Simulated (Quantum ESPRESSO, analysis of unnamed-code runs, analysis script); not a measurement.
# Ti_Al in AlN (P6_3mc): levels at two cutoffs (Quantum ESPRESSO)

Aim: the levels and formation energies of Ti_Al in AlN (P6_3mc), first at a low plane-wave cutoff, which gives cheap structures, then at a higher one. The model is a cell of 72 host atoms with 1 Al taken out and 1 Ti put in.

Main program and level: Quantum ESPRESSO 7.5; two cutoffs on one cell.

### 1. The structure

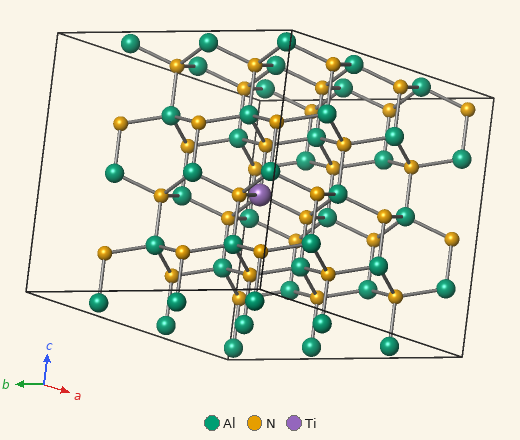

The cell as given, from a free direction (aluminium teal, nitrogen orange, titanium purple). Some periodic images of atoms are drawn too.

The cell holds 72 atoms: 35 Al, 36 N and 1 Ti. Cell: a = 9.345 Å, b = 9.345 Å, c = 9.978 Å, α = 90.0°, β = 90.0°, γ = 120.0°. It derives from AlN (space group P6_3mc). Nearest the centre at fractional (0.444, 0.556, 0.500): Ti34 at 0.00 Å, N11 at 1.89 Å, N43 at 1.89 Å, N35 at 1.89 Å, N40 at 1.90 Å, Al9 at 3.08 Å, Al13 at 3.08 Å, Al45 at 3.08 Å.

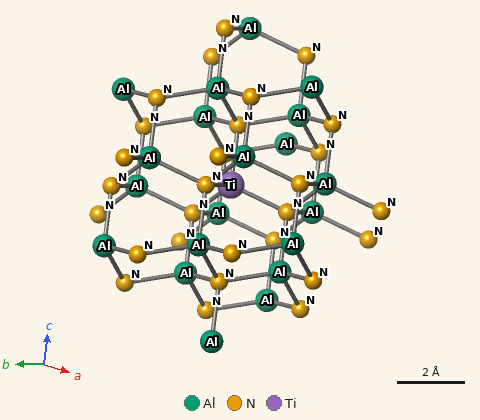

The atoms within 5 Å of the centre.

Structure file:

```xyz
72
Lattice="9.3450 0.0000 0.0000 -4.6725 8.0930 0.0000 0.0000 0.0000 9.9778" Properties=species:S:1:pos:R:3 pbc="T T T"
Al    1.5575    0.8992    2.4901
Al    0.0000    1.7984    4.9845
N     1.5575    0.8992    4.3946
N     0.0000    1.7984    1.9002
Al    1.5575    0.8992    7.4790
Al    0.0000    1.7984    9.9734
N     1.5575    0.8992    9.3835
N     0.0000    1.7984    6.8891
Al    0.0000    3.5969    2.4901
Al   -1.5575    4.4961    4.9845
N     0.0000    3.5969    4.3946
N    -1.5575    4.4961    1.9002
Al    0.0000    3.5969    7.4790
Al   -1.5575    4.4961    9.9734
N     0.0000    3.5969    9.3835
N    -1.5575    4.4961    6.8891
Al   -1.5575    6.2945    2.4901
Al   -3.1150    7.1938    4.9845
N    -1.5575    6.2945    4.3946
N    -3.1150    7.1938    1.9002
Al   -1.5575    6.2945    7.4790
Al   -3.1150    7.1938    9.9734
N    -1.5575    6.2945    9.3835
N    -3.1150    7.1938    6.8891
Al    4.6725    0.8992    2.4901
Al    3.1150    1.7984    4.9845
N     4.6725    0.8992    4.3946
N     3.1150    1.7984    1.9002
Al    4.6725    0.8992    7.4790
Al    3.1150    1.7984    9.9734
N     4.6725    0.8992    9.3835
N     3.1150    1.7984    6.8891
Al    3.1150    3.5969    2.4901
Ti    1.5575    4.4961    4.9845
N     3.1150    3.5969    4.3946
N     1.5575    4.4961    1.9002
Al    3.1150    3.5969    7.4790
Al    1.5575    4.4961    9.9734
N     3.1150    3.5969    9.3835
N     1.5575    4.4961    6.8891
Al    1.5575    6.2945    2.4901
Al    0.0000    7.1938    4.9845
N     1.5575    6.2945    4.3946
N     0.0000    7.1938    1.9002
Al    1.5575    6.2945    7.4790
Al    0.0000    7.1938    9.9734
N     1.5575    6.2945    9.3835
N     0.0000    7.1938    6.8891
Al    7.7875    0.8992    2.4901
Al    6.2300    1.7984    4.9845
N     7.7875    0.8992    4.3946
N     6.2300    1.7984    1.9002
Al    7.7875    0.8992    7.4790
Al    6.2300    1.7984    9.9734
N     7.7875    0.8992    9.3835
N     6.2300    1.7984    6.8891
Al    6.2300    3.5969    2.4901
Al    4.6725    4.4961    4.9845
N     6.2300    3.5969    4.3946
N     4.6725    4.4961    1.9002
Al    6.2300    3.5969    7.4790
Al    4.6725    4.4961    9.9734
N     6.2300    3.5969    9.3835
N     4.6725    4.4961    6.8891
Al    4.6725    6.2945    2.4901
Al    3.1150    7.1938    4.9845
N     4.6725    6.2945    4.3946
N     3.1150    7.1938    1.9002
Al    4.6725    6.2945    7.4790
Al    3.1150    7.1938    9.9734
N     4.6725    6.2945    9.3835
N     3.1150    7.1938    6.8891
```

The host's dielectric constants go in as inputs: (4.51, 4.51, 4.73) along x, y and z for the electrons alone, (8.19, 8.19, 9.69) along x, y and z with the ions, from a response run on this crystal (DFPT, PBEsol, ph.x of Quantum ESPRESSO) at that run's own cell.

The cell's shortest repeat is 9.3 Å.

### 2. The charge states at 27 Ry

Each charge needs its own total energy at its own relaxed structure. The atoms start from small random displacements, which break the symmetry of the ideal sites. A uniform background keeps charged cells neutral.

Method: Quantum ESPRESSO plane-wave DFT, PBEsol, GBRV 1.5 PBEsol potentials. One state in full; the table below says how the others differ.

File pw.in:

```
&CONTROL
  calculation = 'relax'
  prefix = 'pwscf'
  outdir = './tmp'
  pseudo_dir = './pseudo'
  tprnfor = .true.
  disk_io = 'low'
  nstep = 70
  forc_conv_thr = 0.00097
  etot_conv_thr = 0.0001
/
&SYSTEM
  ibrav = 0
  nat = 72
  ntyp = 3
  ecutwfc = 27
  ecutrho = 216
  nbnd = 152
  occupations = 'fixed'
  tot_charge = 1
  nosym = .true.
/
&ELECTRONS
  conv_thr = 7d-08
  electron_maxstep = 100
  mixing_beta = 0.5
/
&IONS
  ion_dynamics = 'bfgs'
/
ATOMIC_SPECIES
Al    26.9815 al_pbesol_v1.uspp.F.UPF
N     14.0070 n_pbesol_v1.2.uspp.F.UPF
Ti    47.8670 ti_pbesol_v1.4.uspp.F.UPF
CELL_PARAMETERS angstrom
   9.3449669904   -0.0000000009    0.0000000000
  -4.6724836455    8.0929788936    0.0000000000
   0.0000000000    0.0000000000    9.9778323648
ATOMIC_POSITIONS crystal
Al     0.2268142707    0.1122042214    0.2527181950
Al     0.1135827882    0.2213215467    0.4954269883
[... 6 atom lines left out ...]
Al     0.2248949938    0.4505133402    0.2486856191
Al     0.1152614761    0.5612815362    0.5010056683
N      0.2259863654    0.4501193855    0.4422199867
[... 21 atom lines left out ...]
Al     0.5497637842    0.4403501693    0.2482253791
Ti     0.4475523578    0.5542583774    0.5029704860
N      0.5581119739    0.4482605842    0.4443330615
N      0.4408634077    0.5501638635    0.1881372394
Al     0.5514256232    0.4435939197    0.7531099221
[... 2 atom lines left out ...]
N      0.4468014189    0.5610395765    0.6927186824
[... 2 atom lines left out ...]
N      0.5515990745    0.7786249601    0.4432339656
[... 1 atom line left out ...]
Al     0.5551470584    0.7724318745    0.7509068961
[... 12 atom lines left out ...]
Al     0.7718966307    0.5523828758    0.4980410936
[... 13 atom lines left out ...]
N      0.7826484062    0.8915181420    0.6935167985
K_POINTS crystal
1
0.25 0.25 0.25 1.0
```

File pp_potential.in:

```
&INPUTPP
  prefix = 'pwscf'
  outdir = './tmp'
  filplot = 'potential.dat'
  plot_num = 11
/
&PLOT
  nfile = 1
  filepp(1) = 'potential.dat'
  iflag = 3
  output_format = 6
  fileout = 'potential.cube'
/
```

Started as:

```sh
> OMP_NUM_THREADS=1 mpirun -n 2 pw.x -in pw.in > pw.out
> OMP_NUM_THREADS=1 mpirun -n 2 pp.x -in pp_potential.in > pp_potential.out
```

The program printed:

```text
[shortened: banners, details of potentials and solvers, and blank lines are left out]
     bravais-lattice index     =            0
     lattice parameter (alat)  =      17.6594  a.u.
     unit-cell volume          =    5092.3587 (a.u.)^3
     number of atoms/cell      =           72
     number of atomic types    =            3
     number of electrons       =       296.00
     number of Kohn-Sham states=          152
     kinetic-energy cutoff     =      27.0000  Ry
     charge density cutoff     =     216.0000  Ry
     scf convergence threshold =      7.0E-08
     mixing beta               =       0.5000
     number of iterations used =            8  plain     mixing
     energy convergence thresh.=      1.0E-04
     force convergence thresh. =      9.7E-04
     Exchange-correlation= SLA  PW   PSX  PSC
                           (   1   4  10   8   0   0   0)
     nstep                     =           70
     crystal axes: (cart. coord. in units of alat)
               a(1) = (   1.000000  -0.000000   0.000000 )
[...]
total energy              =   -1083.51838923 Ry
     estimated scf accuracy    <       0.00000001 Ry
     iteration #  7     ecut=    27.00 Ry     beta= 0.50
[...]
k = 0.2500 0.4330 0.2341 ( 12071 PWs)   bands (ev):
   -48.6362 -25.1036 -25.0998 -25.0903  -7.7250  -7.3995  -7.3948  -7.2757
[...]
highest occupied, lowest unoccupied level (ev):     6.9077   10.3467
!    total energy              =   -1083.51838923 Ry
     estimated scf accuracy    <          6.6E-10 Ry
[...]
convergence has been achieved in   7 iterations
     Forces acting on atoms (cartesian axes, Ry/au):
     atom    1 type  1   force =     0.00008007    0.00029351    0.00014259
[...]
Total force =     0.004503     Total SCF correction =     0.000060
[...]
bfgs converged in  11 scf cycles and  10 bfgs steps
[...]
End of BFGS Geometry Optimization
     Final energy             =   -1083.5183892319 Ry
[...]
ATOMIC_POSITIONS (crystal)
Al               0.2223989201        0.1114475016        0.2492367225
[...]
JOB DONE.
```

Run time: 11 min. Hardware: 2 MPI ranks of Arm Neoverse V1, shared host; peak memory 1.1 GiB; 22 min of CPU time.

The runs, on 2 MPI ranks of Arm Neoverse V1, shared host:

| charge | moment held (μB) | k-points | occupations | outcome | force calls | largest force component (eV/Å) | time |
| --- | --- | --- | --- | --- | --- | --- | --- |
| +1 | no spin | one point at (¼, ¼, ¼) | fixed | converged | 11 | 0.022 | 11 min |
| 0 | 1 | one point at (¼, ¼, ¼) | fixed | converged | 13 | 0.021 | 27 min |

### 3. The charge states at 40 Ry

Each charge needs its own total energy at its own relaxed structure. These runs start from structures relaxed at a lower cutoff in the same cell. A uniform background keeps charged cells neutral.

Method: Quantum ESPRESSO plane-wave DFT, PBEsol, GBRV 1.5 PBEsol potentials. One state in full; the table below says how the others differ.

File pw.in:

```
&CONTROL
  calculation = 'relax'
  prefix = 'pwscf'
  outdir = './tmp'
  pseudo_dir = './pseudo'
  tprnfor = .true.
  disk_io = 'low'
  nstep = 70
  forc_conv_thr = 0.00097
  etot_conv_thr = 0.0001
/
&SYSTEM
  ibrav = 0
  nat = 72
  ntyp = 3
  ecutwfc = 40
  ecutrho = 324
  nbnd = 152
  occupations = 'fixed'
  tot_charge = 1
  nosym = .true.
/
&ELECTRONS
  conv_thr = 7d-08
  electron_maxstep = 100
  mixing_beta = 0.5
/
&IONS
  ion_dynamics = 'bfgs'
/
ATOMIC_SPECIES
Al    26.9815 al_pbesol_v1.uspp.F.UPF
N     14.0070 n_pbesol_v1.2.uspp.F.UPF
Ti    47.8670 ti_pbesol_v1.4.uspp.F.UPF
CELL_PARAMETERS angstrom
   9.3449669907   -0.0000000009    0.0000000000
  -4.6724836458    8.0929788935    0.0000000000
   0.0000000000    0.0000000000    9.9778323650
ATOMIC_POSITIONS angstrom
Al     1.5575739389    0.9019422778    2.4868422365
Al    -0.0066105569    1.7763020783    4.9933859111
[... 6 atom lines left out ...]
Al    -0.0118268175    3.5993319888    2.4554131750
[... 1 atom line left out ...]
N     -0.0281545046    3.5946914429    4.3855447093
[... 1 atom line left out ...]
Al    -0.0243269304    3.5898339727    7.4964736193
[... 19 atom lines left out ...]
Al     3.1289363777    3.5937693150    2.4531170003
Ti     1.5606711722    4.5026079540    4.9527682304
N      3.1384830551    3.5879557783    4.3849121429
N      1.5616777446    4.5029608031    1.9232619692
Al     3.1381148759    3.5869309093    7.4970573081
[... 2 atom lines left out ...]
N      1.5616975663    4.5021295545    6.8784000334
Al     1.5583949698    6.3181394183    2.4550208800
[... 1 atom line left out ...]
N      1.5543765013    6.3323471108    4.3857992663
[... 1 atom line left out ...]
Al     1.5596785838    6.3291624601    7.4963816388
[... 26 atom lines left out ...]
N      3.1176817386    7.1998309991    6.8883125107
K_POINTS crystal
1
0.25 0.25 0.25 1.0
```

pp_potential.in is that of step 2.

The program printed:

```text
[shortened: banners, details of potentials and solvers, and blank lines are left out]
[banner, memory and clock lines left out]
     bravais-lattice index     =            0
     lattice parameter (alat)  =      17.6594  a.u.
     unit-cell volume          =    5092.3587 (a.u.)^3
     number of atoms/cell      =           72
     number of atomic types    =            3
     number of electrons       =       296.00
     number of Kohn-Sham states=          152
     kinetic-energy cutoff     =      40.0000  Ry
     charge density cutoff     =     324.0000  Ry
     scf convergence threshold =      7.0E-08
     mixing beta               =       0.5000
     number of iterations used =            8  plain     mixing
     energy convergence thresh.=      1.0E-04
     force convergence thresh. =      9.7E-04
     Exchange-correlation= SLA  PW   PSX  PSC
                           (   1   4  10   8   0   0   0)
     nstep                     =           70
     crystal axes: (cart. coord. in units of alat)
[...]
energy             new  =   -1084.1838396903 Ry
     new trust radius        =       0.0031582654 bohr
[...]
ATOMIC_POSITIONS (angstrom)
Al               1.5576134744        0.9020892639        2.4869089241
[...]
Self-consistent Calculation
[...]
k = 0.2500 0.4330 0.2341 ( 21770 PWs)   bands (ev):
   -48.5954 -25.0644 -25.0600 -25.0509  -7.6977  -7.3712  -7.3665  -7.2464
[...]
highest occupied, lowest unoccupied level (ev):     6.8928   10.3606
!    total energy              =   -1084.18390337 Ry
[...]
convergence has been achieved in   7 iterations
     Forces acting on atoms (cartesian axes, Ry/au):
     atom    1 type  1   force =     0.00002679    0.00014256    0.00013188
[...]
Total force =     0.002426     Total SCF correction =     0.000051
[...]
bfgs converged in   3 scf cycles and   2 bfgs steps
[...]
End of BFGS Geometry Optimization
     Final energy             =   -1084.1839033693 Ry
[...]
ATOMIC_POSITIONS (angstrom)
Al               1.5576636979        0.9023618132        2.4870863978
```

Elapsed: 5.5 min, on 2 MPI ranks; peak memory 2 GiB.

The runs, on 2 MPI ranks of Arm Neoverse V1, shared host:

| charge | moment held (μB) | k-points | occupations | outcome | force calls | largest force component (eV/Å) | time |
| --- | --- | --- | --- | --- | --- | --- | --- |
| +1 | no spin | one point at (¼, ¼, ¼) | fixed | converged | 3 | 0.017 | 5.5 min |
| 0 | 1 | one point at (¼, ¼, ¼) | fixed | converged | 3 | 0.015 | 11 min |

### 4. Corrections

A charged cell interacts with its periodic copies and the background. The energy of a point charge, screened by the host's static dielectric constant, removes the leading part. The potential at far atoms (Gaussian weight of 0.7 Å), less the host's and less the model's, gives a shift, which enters times the charge. Each cutoff has its own host run, band edges and elemental references.

The cutoff of 27 Ry, by state, in eV:

| charge | moment (μB) | energy over the host, electrons at the valence top | point-charge term | shift at far sites | its spread | correction |
| --- | --- | --- | --- | --- | --- | --- |
| 0 | 1 | -1528.62 | 0.000 | 0.135 | 0.018 | 0.000 |
| +1 | 0 | -1532.13 | 0.261 | 0.119 | 0.026 | 0.380 |

The cutoff of 40 Ry, by state, in eV:

| charge | moment (μB) | energy over the host, electrons at the valence top | point-charge term | shift at far sites | its spread | correction |
| --- | --- | --- | --- | --- | --- | --- |
| 0 | 1 | -1528.67 | 0.000 | 0.134 | 0.018 | 0.000 |
| +1 | 0 | -1532.20 | 0.261 | 0.119 | 0.027 | 0.380 |

### 5. Side by side

Gap and levels in eV, each from its own valence top; in brackets without the correction:

| cutoff | gap | (+1/0) |
| --- | --- | --- |
| 27 Ry | 4.038 | 3.127 (3.507) |
| 40 Ry | 4.075 | 3.152 (3.532) |

Formation energies in eV, Fermi level at the valence top, the exchanged atoms taken from or given to their elements:

| charge | 27 Ry | 40 Ry | difference |
| --- | --- | --- | --- |
| +1 | -1.430 | -1.449 | -0.019 |
| 0 | 1.697 | 1.703 | 0.006 |

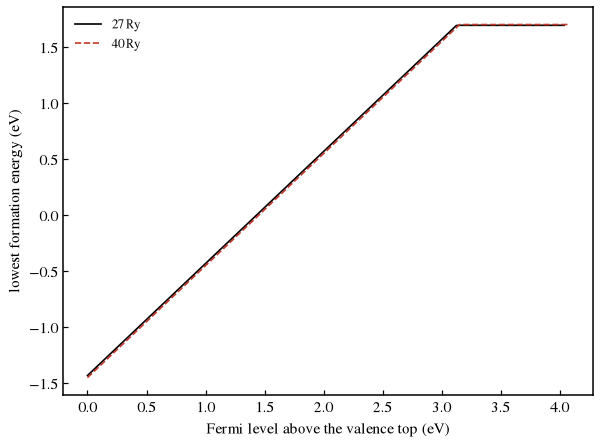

Lowest formation energy against the Fermi level, by cutoff.

### 6. What came out

```
difference in the gap                    : 0.037 eV
largest difference in a level            : 0.025 eV
largest difference in a formation energy : 0.019 eV
```

What this shows: The corrected levels differ by at most 0.025 eV, the gaps by 0.037 eV and the formation energies by 0.019 eV. The cutoff of 27 Ry gives (+1/0) at 3.13 eV above the valence top, in a gap of 4.04 eV (charges 0 to +1 were run). The cutoff of 40 Ry gives (+1/0) at 3.15 eV above the valence top, in a gap of 4.08 eV (charges 0 to +1 were run). From the first structures the second relaxations gained under 0.001 eV. The remarks that follow take the numbers of the cutoff of 40 Ry. At this k-point the host supercell misses the unit cell's energy on a dense mesh by 0.016 eV an atom, so the levels may move on a mesh. At charge 0, the lowest that was run, an empty one-electron level stands about 3.8 eV above the valence top, so further levels may lie in the gap at charges that weren't run. Under Al-rich conditions the lowest formation energy of the charges run is negative for Fermi levels from 0.00 to 1.45 eV. Under N-rich conditions the lowest formation energy of the charges run is negative for Fermi levels from 0.00 to 4.08 eV. The foreign element is taken from its own standard phase; compounds that it forms with the host's elements would lower its chemical potential, for oxides and fluorides by several eV, and raise these energies as much, so the negative values may come from the reference alone. Where the chemical potentials rest on the N2 molecule, as in the limit rich in that element, it is taken at 0 K, with no correction of the binding and no zero-point energy. Core time for the states listed: 76 min with the cutoff of 27 Ry, from displaced ideal sites, 33 min with the cutoff of 40 Ry from relaxed ones, on shared hosts. Two cutoffs alone don't show that the higher one is converged. What this leaves open: one k-point off the zone centre stands for the whole zone; PBEsol makes the gap too small and tends to spread out bound carriers.

[Logs are printed without paths, hosts, clocks, repeated set-up lines and the standing remarks that a program may print on its own settings, such as how far it seeks lower states.]

[Hosts, paths, dates, database ids (printed as entryN), source tags and the programs' standing remarks are cut or masked in the printed files.]

[Where a table of states has a column of steps, it counts the stored structures, which are thinned; the runs took as many ionic steps or more.]

[For some hosts the program warned that the k-mesh of the response run may be too coarse for force constants and the static dielectric constant; such warnings are not shown here.]
